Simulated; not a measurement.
# CaSi3Ir (I4mm): electron–phonon coupling and resistivity

The plan: relax CaSi3Ir (I4mm), check its phonons, and, if the lattice is stable, compute its Eliashberg function and ρ(T).

Main program and level: unnamed code; DFT PBEsol, scalar-relativistic, plane waves, PAW.

The experiments to compare with:

For CaIrSi3 (arc-melted polycrystal), “Crystallographic and superconducting properties of the fully-gapped noncentrosymmetric 5d-electron superconductors CaMSi3 (M=Ir, Pt)” (2010, arxiv:1006.4807) gives, by relaxation calorimetry: Sommerfeld coefficient γ (normal-state electronic coefficient, in 1 T) 5.8 mJ/(mol K²).

## 1. The structure

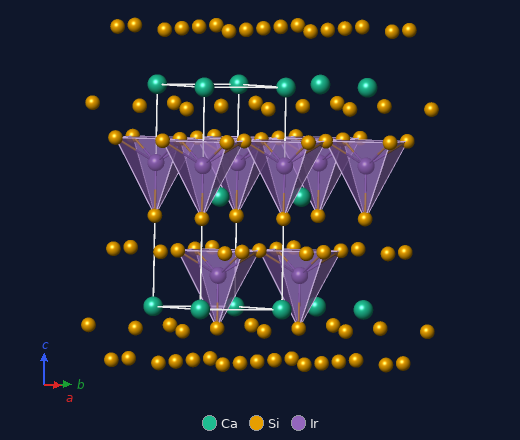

Start, viewed slightly off an axis; calcium teal, silicon orange, iridium purple. 1×2×1 cells are drawn. This picture shows the conventional cell, with its axes. Some periodic images of atoms are drawn too.

## 2. A first look on a coarse mesh

A single point on a coarse mesh shows the starting pressure, whether the crystal is a metal and what a step costs.

Input file input.yaml:

```yaml
crystal:
  lattice:
    - [-2.0945033, 2.0945033, 4.94328244]
    - [2.0945033, -2.0945033, 4.94328244]
    - [2.0945033, 2.0945033, -4.94328244]
  atoms:
    - { symbol: Ca, position: [0.99997465, 0.99997465, 0.0] }
    - { symbol: Si, position: [0.40895194, 0.40895194, 0.0] }
    - { symbol: Si, position: [0.25904259, 0.75904259, 0.5] }
    - { symbol: Si, position: [0.75904259, 0.25904259, 0.5] }
    - { symbol: Ir, position: [0.64711824, 0.64711824, 0.0] }
kpoints:
  mp_grid: { grid: [6, 6, 6] }
hamiltonian:
  xc: pbesol
scf:
  occupations: { method: gaussian, width: 0.1 }
output:
  forces: true
  stress: true
  eigenvalues: true
```

Run with:

```
> dft run input.yaml --threads 16 --pin off --max-ram 61440MiB --backend cuda --events-out ev --progress --plain --runs-dir out
```

Numbers of over 12 decimals in the logs are rounded to 6 here.

Log:

```text
[the first part of the log is left out]
--- Per-component energies (eV) ---
  E_band       = -341.484284
  E_kinetic    = 1028.040392
  E_local      = -2940.500792  (includes V_loc(G=0)·N_el)
  E_nonlocal   = 216.803524
  E_hartree    = 1138.227937
  E_xc         = -570.195365
  E_vxc        = -615.545413  (∫ρ·V_xc dr)
  E_paw        = -11421.934511  (= ΣΔE_a)
  E_vpaw       = -306.730889  (= ΣTr[D̂ρ^β])
  E_aug_tail   = 0.000076  (compensation charges beyond the density's cutoff)
  E_ewald      = -2911.591972
  E_core_change = 0.478761  (= ΣΔE_core)
  E_smearing   = -0.009467  (= −TS)
  E_closure    = -0.000000  (closes the sum)
  Σ components = -15460.681418   (vs F -15460.681418, Δ=0.00e0)
--- Forces (eV/Å), atoms counted from 1 ---
  atom   1  Ca    -0.00000000     0.00000000    -0.05799732
  atom   2  Si    -0.00000000    -0.00000000     0.19004247
  atom   3  Si    -0.00000000     0.00000000    -0.04851542
  atom   4  Si     0.00000000     0.00000000    -0.04851542
  atom   5  Ir     0.00000000     0.00000000    -0.03505686
  max |Σ_I F_I| component: 4.25e-5 eV/Å
--- Stress (GPa, compression-positive) ---
       -1.769376       0.000000      -0.000000
        0.000000      -1.769376       0.000000
       -0.000000       0.000000      -1.725457
  P = ⅓ Tr σ = -1.7547 GPa (-17.547 kbar)
--- Band table (eV; the first three rows and the last of 30) ---
  k-point 0: bands = ["-80.5458", "-37.4822", "-37.4526", "-37.4526", "-28.7396", "-9.9338", "-9.8520", "-9.8520", "-0.4943", "4.8110", "5.1084", "6.3956", "6.3956", "7.2877", "8.6911", "8.8965", "9.1047", "10.3043", "10.3043", "12.0798", "12.0798", "12.3270", "14.5010", "15.4812", "15.9224"]
  k-point 1: bands = ["-80.5458", "-37.4820", "-37.4533", "-37.4533", "-28.7383", "-9.9304", "-9.8672", "-9.8638", "-0.0394", "4.3688", "4.8776", "5.9499", "6.7009", "7.6946", "8.1101", "8.6708", "9.3993", "10.1960", "10.7211", "10.9240", "11.8058", "13.5566", "14.5153", "15.2654", "15.9198"]
  k-point 2: bands = ["-80.5458", "-37.4816", "-37.4546", "-37.4546", "-28.7360", "-9.9248", "-9.8914", "-9.8872", "1.2122", "3.4752", "4.4493", "5.6603", "7.0190", "7.3002", "7.8493", "8.4303", "9.3977", "9.4556", "9.5854", "10.5348", "14.2072", "14.3737", "14.7783", "15.8125", "15.9801"]
  k-point 29: bands = ["-80.5458", "-37.4823", "-37.4526", "-37.4526", "-28.7393", "-9.9465", "-9.8524", "-9.8524", "0.0891", "3.1492", "4.9069", "6.7710", "6.7710", "6.8670", "8.7471", "9.0323", "9.0323", "9.9546", "11.1340", "13.4501", "13.4501", "14.0364", "14.1767", "15.0772", "15.4852"]
```

Elapsed: 1.6 s, on 1 × NVIDIA GB200 with 16 threads of Arm Neoverse V2, shared host; peak memory 1.1 GiB.

Numbers from this step:

```
pressure          : -1.755 GPa
volume per atom   : 17.35 Å³
metallic on mesh  : yes
gap on the k-mesh : 0 eV
```

The start is at -1.8 GPa on this mesh and has no gap.

## 3. Relaxation

The structure is brought to rest under this functional.

Edit input.yaml of step 2 so:

```diff
@@ -12,3 +12,3 @@
 kpoints:
-  mp_grid: { grid: [6, 6, 6] }
+  mp_grid: { grid: [8, 8, 8] }
 hamiltonian:
@@ -21 +21,6 @@
   eigenvalues: true
+relax:
+  adjacent_minimum: "off"
+  f_tol: 0.005
+  max_steps: 80
+  cell: { stress_tol: 0.05 }
```

Log:

```text
[...]
Crystal: 5 atoms, lattice volume = 86.744 Å³
Basis set: ecut = 420 eV, 1661 PW (Γ), exchange–correlation on 80×80×80 points (8 copies of the dense FFT grid, shifted against one another)
Bands: 25, of which v1, the nominal top of the filled ones, is band 20 counted from 1 (19 counted from 0)
Symmetry: 8 space group operations
[...]
k-points: 59 of 512 (time reversal used)
[...]
SCF iter   1: F=—  HF=-15460.670263 eV  |F-HF|=—  |Δ(HF+E_count)|=         —  Δρ=4.37e-3  dr2=2.83e-2  ethr=1.77e-3  ⟨swp⟩=7.6  Hψ=7950  notcnv=0
[...]
SCF iter   2: F=—  HF=-15460.666257 eV  |F-HF|=—  |Δ(HF+E_count)|=   4.01e-3  Δρ=2.64e-3  dr2=1.23e-2  ethr=7.25e-5  ⟨swp⟩=1.0  Hψ=1948  notcnv=0
[...]
SCF iter   7: F=-15460.663030 eV  HF=-15460.663030 eV  |F-HF|=7.46e-9  |Δ(HF+E_count)|=   1.88e-7  Δρ=4.46e-6  dr2=2.10e-8  ethr=2.56e-10  ⟨swp⟩=4.3  Hψ=8116  notcnv=0
SCF 1 converged in 7 iterations: F = -15460.663030 eV  dr2 = 2.10e-8
[...]
relax step   1: F+E_penalty+E_count = -15460.66303030 eV  Δ(F+E_penalty+E_count) = +0.000e0 eV  max|allowed force component| = 1.610e-1 eV/Å  Δτ_max = 0.0000 Å  P = -1.842 GPa  Ω = 86.744 Å³  (7 SCF iters, dr2 threshold 1.00e-7 eV, accepted)
[...]
Crystal: 5 atoms, lattice volume = 85.327 Å³
[...]
iter 1 solved again at ethr=1.01e-5 eV; its pass at ethr=3.10e-3 eV (dr2=3.93e-3 eV) is discarded
[...]
SCF iter   2: F=—  HF=-15460.671695 eV  |F-HF|=—  |Δ(HF+E_count)|=   5.84e-4  Δρ=6.12e-4  dr2=8.37e-4  ethr=9.76e-6  ⟨swp⟩=2.1  Hψ=1782  notcnv=0
[...]
SCF 2 converged in 5 iterations: F = -15460.671354 eV  dr2 = 3.85e-7
relax step   2: F+E_penalty+E_count = -15460.67135405 eV  Δ(F+E_penalty+E_count) = -8.324e-3 eV  max|allowed force component| = 2.450e-2 eV/Å  Δτ_max = 0.0078 Å  P = +0.199 GPa  Ω = 85.327 Å³  energy of the carried Pulay correction = +2.609e-4 eV  (5 SCF iters, dr2 threshold 5.00e-7 eV, accepted)
[...]
SCF 3 converged in 6 iterations: F = -15460.671462 eV  dr2 = 1.47e-9
relax step   3: F+E_penalty+E_count = -15460.67146159 eV  Δ(F+E_penalty+E_count) = -1.075e-4 eV  max|allowed force component| = 1.233e-2 eV/Å  Δτ_max = 0.0065 Å  P = +0.006 GPa  Ω = 85.454 Å³  energy of the carried Pulay correction = +2.374e-4 eV  (6 SCF iters, dr2 threshold 1.12e-7 eV, accepted)
[...]
relax step   4: F+E_penalty+E_count = -15460.67148256 eV  Δ(F+E_penalty+E_count) = -2.097e-5 eV  max|allowed force component| = 2.986e-3 eV/Å  Δτ_max = 0.0019 Å  P = -0.004 GPa  Ω = 85.464 Å³  energy of the carried Pulay correction = +2.355e-4 eV  (5 SCF iters, dr2 threshold 9.51e-9 eV, accepted)
[...]
SCF iter   4: F=—  HF=-15460.671266 eV  |F-HF|=—  |Δ(HF+E_count)|=  3.64e-10  Δρ=5.27e-7  dr2=4.59e-10  ethr=1.16e-11  ⟨swp⟩=2.2  Hψ=2029  notcnv=0
[...]
SCF iter   6: F=-15460.671266 eV  HF=-15460.671266 eV  |F-HF|=3.64e-12  |Δ(HF+E_count)|=  5.46e-12  Δρ=4.50e-8  dr2=2.41e-12  ethr=1.00e-12  ⟨swp⟩=4.2  Hψ=5580  notcnv=0
SCF 5 converged in 6 iterations: F = -15460.671266 eV  dr2 = 2.41e-12
relax step   5: F+E_penalty+E_count = -15460.67126550 eV  Δ(F+E_penalty+E_count) = +2.171e-4 eV  max|allowed force component| = 2.965e-3 eV/Å  Δτ_max = 0.0000 Å  P = -0.005 GPa  Ω = 85.464 Å³  stress off target by 5.60e-3 GPa  SCF on the basis re-selected at this cell (its energy is not comparable with the rows above)  (6 SCF iters)
basis re-selected at this cell: Δ(F+E_penalty+E_count) = +2.171e-4 eV, ΔP = -0.001 GPa vs the last step (what re-selecting the basis moved, of the pressure what is left beyond the Pulay correction that the steps carried, after the strain that the cell walked since its last selection, with what the two solves' SCF thresholds leave and, on support functions, any second-order correction that the steps lacked; it is no m [...]
SCF converged after 6 iterations
Free energy (F): -15460.671266 eV
[...]
Internal energy: -15460.662545 eV  (E = F + TS)
E sigma→0 (E₀):  -15460.666905 eV
Entropy (-TS):   -0.008720 eV (-1.744 meV/atom)
Fermi energy:    11.690654 eV
[...]
--- Forces (eV/Å), atoms counted from 1 ---
  atom   1  Ca     0.00000000     0.00000000    -0.00012566
  atom   2  Si     0.00000000    -0.00000000     0.00296539
  atom   3  Si     0.00000000     0.00000000    -0.00130509
  atom   4  Si    -0.00000000    -0.00000000    -0.00130509
  atom   5  Ir    -0.00000000     0.00000000    -0.00022889
  max |Σ_I F_I| component: 6.59e-7 eV/Å
--- Stress (GPa, compression-positive) ---
       -0.004539       0.000000       0.000000
        0.000000      -0.004539      -0.000000
        0.000000      -0.000000      -0.005598
  P = ⅓ Tr σ = -0.0049 GPa (-0.049 kbar)
--- Band table (eV; the first three rows and the last of 59) ---
  k-point 0: bands = [... 16 lower, 9.3014, 10.5101, 10.5101, 12.2983, 12.2983, 12.5648, 14.7878, 15.7191, ... 1 higher]
  k-point 1: bands = [... 16 lower, 9.5195, 10.6111, 10.8774, 11.3429, 11.9589, 13.3215, 15.1053, 15.2664, ... 1 higher]
  k-point 2: bands = [... 16 lower, 9.6266, 9.8197, 10.4300, 10.9817, 13.1384, 14.3598, 15.0024, 15.9783, ... 1 higher]
  k-point 58: bands = [... 16 lower, 9.2184, 10.1658, 11.3685, 13.6790, 13.6790, 14.2565, 14.4083, 15.2978, ... 1 higher]
--- Relaxed structure (4 steps of the walk, 4 accepted, 1 SCFs on fresh bases) ---
  F+E_penalty+E_count = -15460.67126550 eV   max|allowed force component| = 2.965e-3 eV/Å   (the final SCF, on the basis selected at the relaxed cell)
  cell:  # Å, volume = 85.4643 Å³
    - [-2.082056, 2.082056, 4.928788]
    - [2.082056, -2.082056, 4.928788]
    - [2.082056, 2.082056, -4.928788]
  atoms:
    - { symbol: Ca, position: [0.999235, 0.999235, 0] }
    - { symbol: Si, position: [0.409931, 0.409931, 0] }
    - { symbol: Si, position: [0.259048, 0.759048, 0.5] }
    - { symbol: Si, position: [0.759048, 0.259048, 0.5] }
    - { symbol: Ir, position: [0.646869, 0.646869, 0] }
```

The job ended after 3.8 s (1 × NVIDIA GB200 with 16 threads; peak memory 1.1 GiB).

Step by step:

```
step  energy less that of the first step (eV)  largest force component (eV/Å)  pressure (GPa)  volume (Å³)
   1                                   0.0000                          0.1610           -1.84        86.74
   2                                  -0.0083                          0.0245            0.20        85.33
   3                                  -0.0084                          0.0123            0.01        85.45
   4                                  -0.0085                          0.0030            0.00        85.46
  5*                                  -0.0082                          0.0030            0.00        85.46
```

Relaxation steps marked * repeat the geometry before them on a plane-wave basis chosen anew for their cell, so energy and pressure can jump there.

The run keeps the 8 symmetry operations that it works with, so distortions that break them were not tested.

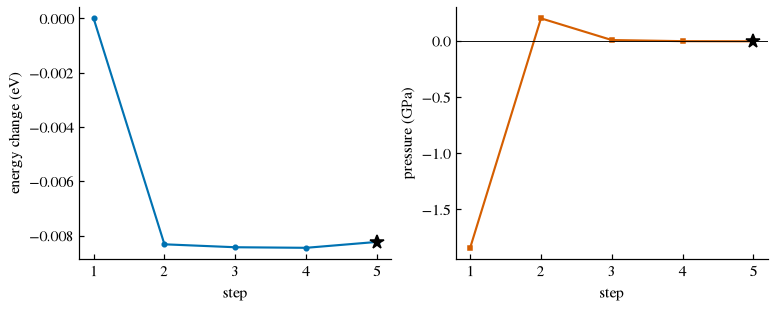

Energy and pressure along the relaxation. Stars mark steps on a basis chosen anew.

```
conventional cell, symmetrised  before  after  change
                         a (Å)   4.189  4.164  -0.6 %
                         b (Å)   4.189  4.164  -0.6 %
                         c (Å)   9.887  9.858  -0.3 %
              volume (Å³/atom)   17.35  17.09  -1.5 %
```

The relaxed structure:

```cif
data_structure
_symmetry_space_group_name_H-M 'P 1'
_symmetry_Int_Tables_number 1
_cell_length_a 5.7413
_cell_length_b 5.7413
_cell_length_c 5.7413
_cell_angle_alpha 137.475
_cell_angle_beta 137.475
_cell_angle_gamma 61.708
_cell_volume 85.46
loop_
_atom_site_label
_atom_site_type_symbol
_atom_site_fract_x
_atom_site_fract_y
_atom_site_fract_z
_atom_site_occupancy
Ca1 Ca 0.99924 0.99924 0.00000 1
Si2 Si 0.40993 0.40993 0.00000 1
Si3 Si 0.25905 0.75905 0.50000 1
Si4 Si 0.75905 0.25905 0.50000 1
Ir5 Ir 0.64687 0.64687 0.00000 1
```

Numbers from this step:

- pressure: -0.004892 GPa
- volume per atom: 17.09 Å³

The largest force is now 0.0030 eV/Å and the largest stress component 0.0056 GPa.

## 4. Relaxing tightly for phonons

Residual forces and stress shift phonon frequencies, so the cell is relaxed again, with tight thresholds and the mesh and smearing of this input.

Input file input.yaml:

```yaml
crystal:
  lattice:
    - [-2.08205564, 2.08205564, 4.9287880257]
    - [2.08205564, -2.08205564, 4.9287880257]
    - [2.08205564, 2.08205564, -4.9287880257]
  atoms:
    - { symbol: Ca, position: [0.9992353239, 0.9992353239, 0.0] }
    - { symbol: Si, position: [0.4099306598, 0.4099306598, 0.0] }
    - { symbol: Si, position: [0.2590477588, 0.7590477588, 0.5] }
    - { symbol: Si, position: [0.7590477588, 0.2590477588, 0.5] }
    - { symbol: Ir, position: [0.6468685088, 0.6468685088, 0.0] }
kpoints:
  mp_grid: { grid: [10, 10, 10] }
hamiltonian:
  xc: pbesol
scf:
  occupations: { method: methfessel_paxton, width: 0.2 }
output:
  forces: true
  stress: true
  eigenvalues: true
relax:
  adjacent_minimum: "off"
  f_tol: 0.001
  max_steps: 60
  cell: { stress_tol: 0.01 }
```

Log:

```text
[the first part of the log is left out]
  E_core_change = 0.478761  (= ΣΔE_core)
  E_smearing   = -0.001835  (= −TS)
  E_closure    = 0.000000  (closes the sum)
  Σ components = -15460.667677   (vs F -15460.667677, Δ=0.00e0)
--- Forces (eV/Å), atoms counted from 1 ---
  atom   1  Ca    -0.00000000    -0.00000000     0.00020573
  atom   2  Si    -0.00000000    -0.00000000    -0.00035524
  atom   3  Si    -0.00000000    -0.00000000    -0.00006381
  atom   4  Si     0.00000000    -0.00000000    -0.00006381
[...]
--- Relaxed structure (4 steps of the walk, 4 accepted, 1 SCFs on fresh bases) ---
[...]
cell:  # Å, volume = 85.5238 Å³
    - [-2.085364, 2.085364, 4.916584]
    - [2.085364, -2.085364, 4.916584]
    - [2.085364, 2.085364, -4.916584]
  atoms:
    - { symbol: Ca, position: [0.999607, 0.999607, -6.532374450160078e-19] }
    - { symbol: Si, position: [0.409325, 0.409325, -6.160728583023697e-19] }
    - { symbol: Si, position: [0.259164, 0.759164, 0.5] }
    - { symbol: Si, position: [0.759164, 0.259164, 0.5] }
    - { symbol: Ir, position: [0.646872, 0.646872, -5.318322209278939e-19] }
[key lines of the parts left out:]
P = ⅓ Tr σ = 0.0027 GPa (0.027 kbar)
```

Run time: 4.1 s. Hardware: 1 × NVIDIA GB200 with 16 threads; peak memory 1.1 GiB.

The steps of the relaxation:

```
step  energy less that of the first step (eV)  largest force component (eV/Å)  pressure (GPa)  volume (Å³)
   1                                   0.0000                          0.0433            0.09        85.46
   2                                  -0.0004                          0.0116           -0.01        85.54
   3                                  -0.0004                          0.0087            0.00        85.53
   4                                  -0.0004                          0.0004            0.00        85.52
   5                                  -0.0004                          0.0004            0.00        85.52
```

The log counts 1 steps on a newly chosen plane-wave basis, not all of them marked here; energy and pressure can jump at such steps.

```
conventional cell, symmetrised  before  after  change
                         a (Å)   4.164  4.171  +0.2 %
                         b (Å)   4.164  4.171  +0.2 %
                         c (Å)   9.858  9.833  -0.2 %
              volume (Å³/atom)   17.09  17.10  +0.1 %
```

The relaxed structure:

```cif
data_structure
_symmetry_space_group_name_H-M 'P 1'
_symmetry_Int_Tables_number 1
_cell_length_a 5.7333
_cell_length_b 5.7333
_cell_length_c 5.7333
_cell_angle_alpha 137.341
_cell_angle_beta 137.341
_cell_angle_gamma 61.914
_cell_volume 85.52
loop_
_atom_site_label
_atom_site_type_symbol
_atom_site_fract_x
_atom_site_fract_y
_atom_site_fract_z
_atom_site_occupancy
Ca1 Ca 0.99961 0.99961 0.00000 1
Si2 Si 0.40932 0.40932 0.00000 1
Si3 Si 0.25916 0.75916 0.50000 1
Si4 Si 0.75916 0.25916 0.50000 1
Ir5 Ir 0.64687 0.64687 0.00000 1
```

Numbers from this step:

- pressure: 0.002651 GPa
- volume per atom: 17.10 Å³

The largest force is now 3.6e-4 eV/Å and the largest stress component 0.0056 GPa, small enough for phonons.

(Continued in part 2 of 4.)

[Logs are printed without paths, hosts, clocks, repeated set-up lines and the standing remarks that a program may print on its own settings, such as how far it seeks lower states.]

[Hosts, paths, dates, database ids (printed as entryN), source tags and the programs' standing remarks are cut or masked in the printed files.]
